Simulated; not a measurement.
# NdMg₃: what the fields show

Input file:

```
crystal:
  lattice:
    - [0.0, 3.6955, 3.6955]
    - [3.6955, 0.0, 3.6955]
    - [3.6955, 3.6955, 0.0]
  atoms:
    - { symbol: Nd, position: [0.003293, -0.005447, -0.000689], spin: 3.0 }
    - { symbol: Mg, position: [0.75816, 0.763444, 0.745727] }
    - { symbol: Mg, position: [0.258414, 0.253652, 0.242969] }
    - { symbol: Mg, position: [0.498386, 0.487745, 0.499569] }
hamiltonian:
  xc: pbe
  pseudopotentials: { kind: paw }
magnetization:
  spin_polarized: true
kpoints:
  mp_grid: { grid: [6, 6, 6] }
scf:
  occupations: { method: fermi_dirac, width: 0.05 }
output:
  forces: true
  stress: true
  eigenvalues: true
  write_density: true
  write_potential: true
  elf: true
  volumetric_format: npy
```

Run with:

```sh
dft run input.yaml --threads 2 --pin off --max-ram 5120MiB --backend cpu --events-out ev --progress --plain --runs-dir out
```

Below, planes, directions and counts refer to the conventional cell (a = 5.23 Å, b = 5.23 Å, c = 5.23 Å, α = 60.00°, β = 60.00°, γ = 60.00°).

Space group P1; changed on purpose from its base cell (atoms moved at random by about 0.05 A); the SCF solution may not be the lowest one; no Hubbard U on the f states and no spin–orbit coupling; the program warned that an open shell was started evenly filled; spin-polarised.

Method: Kohn-Sham DFT of a periodic cell, PBE, built-in PAW.

Core electrons are frozen (PAW), and the valence fields are smoothed inside the atomic spheres.

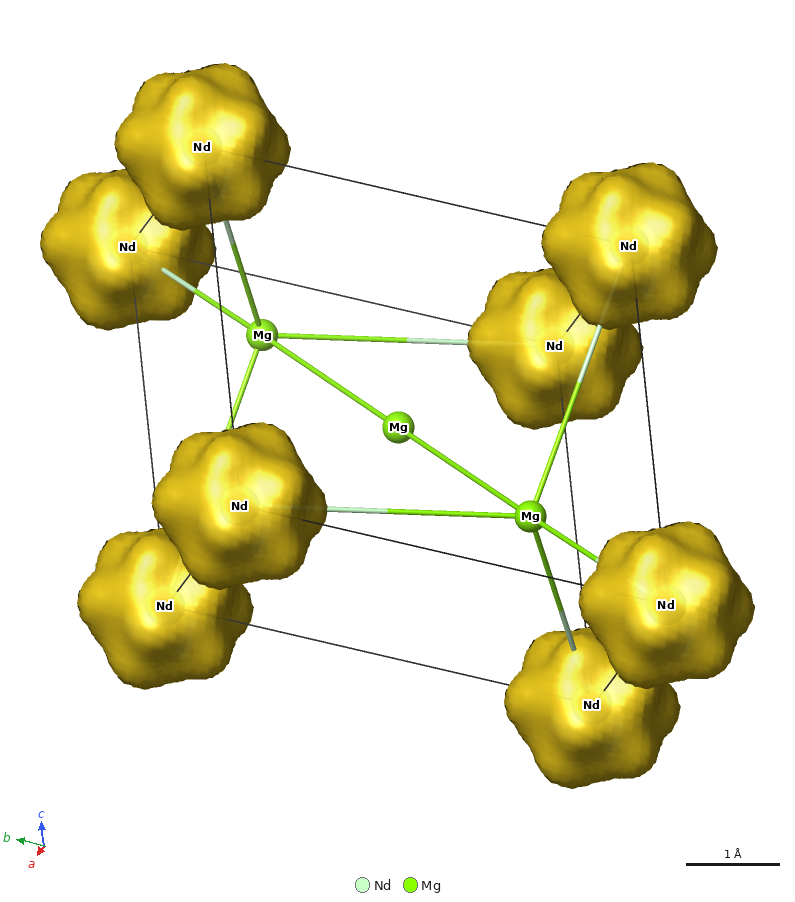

Figure 1. Isosurface of the spin density at +0.2 e/Å³ (yellow), seen at an oblique angle. Sticks mark near contacts.

**Where is the spin, and how is it ordered?**

The spin density sits on Nd: +3.4 μB in one cell of 4 atoms: parallel moments, as they must be, since the calculation's own cell holds one magnetic site. The cell of the calculation (4 atoms) carries 3.6 μB of net spin moment.

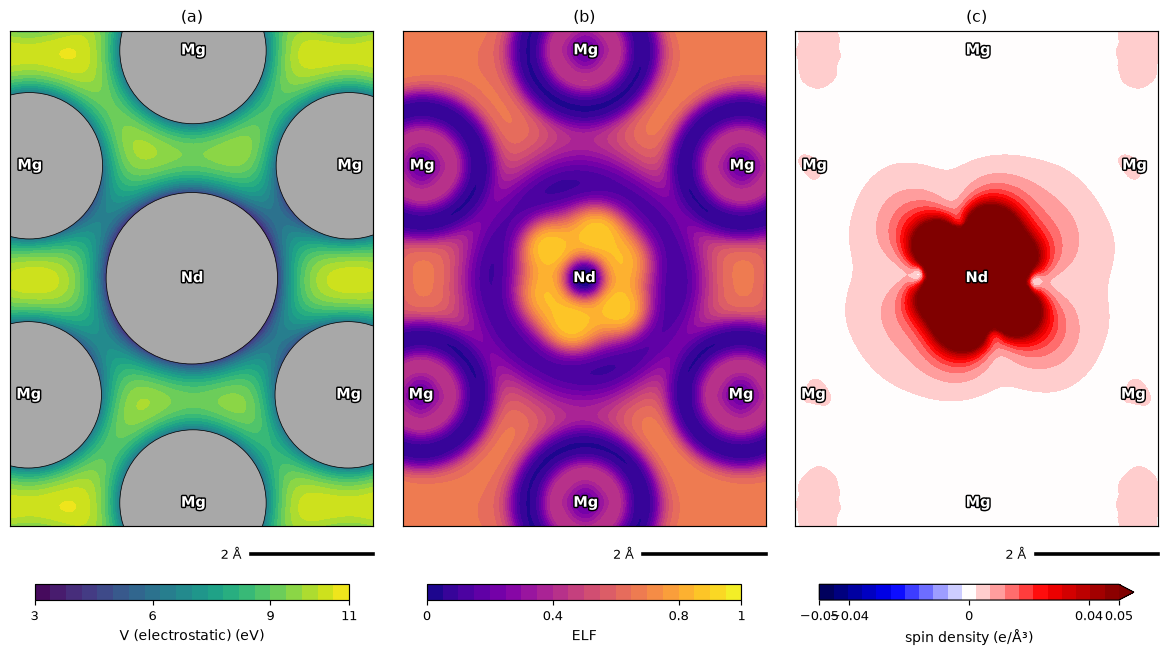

Figure 2. (a) electrostatic potential (local pseudopotential plus Hartree) felt by an electron; (b) ELF; (c) spin density on the (11̄0) plane of the conventional cell. Grey discs cover the atomic cores in the potential map.

**Read the bonding off the picture.**

The plane passes through Nd and Mg nuclei.
Mg–Mg (3.09 Å): the ELF peaks at about 0.70 between the atoms.
Nd–Mg (3.16 Å): the ELF is about 0.15 at the midpoint; no shared electron pair shows on this line.
Mg–Mg (3.17 Å): the ELF peaks at about 0.65 between the atoms.
Mg–Mg (3.22 Å): the ELF peaks at about 0.65 between the atoms.
Nd–Mg (3.23 Å): the ELF is about 0.15 at the midpoint; no localised pair shows between them.
The features right at Nd lie inside the PAW spheres, where the map follows smoothed inner orbitals and isn't to be read closely.

Outside the cores the potential energy rises away from the atoms and is highest about 1.9 Å from the nearest atoms; its zero is arbitrary.

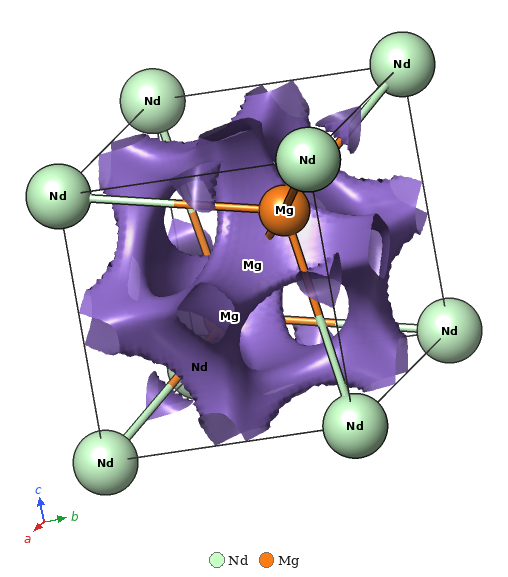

Figure 3. Isosurface of the ELF at 0.6 (purple), seen slightly off an axis. Core shells and regions of very low density are left out. Sticks mark near contacts.

**Identify the bonds, lone pairs and shells in this picture.**

At this value the surface marks out one network that runs through the whole crystal, counted in one cell of 4 atoms. Any copies at cell faces, edges or corners count once.


 Nd–Mg (3.11 Å): the ELF is about 0.15 at the midpoint (no shared electron pair shows on this line).

Time and hardware: the PBE single point behind this (4 atoms in its input) took 86 s on 2 threads of Arm Neoverse V1, with a peak memory of 0.73 GiB. The host was shared, and the program was a development build.
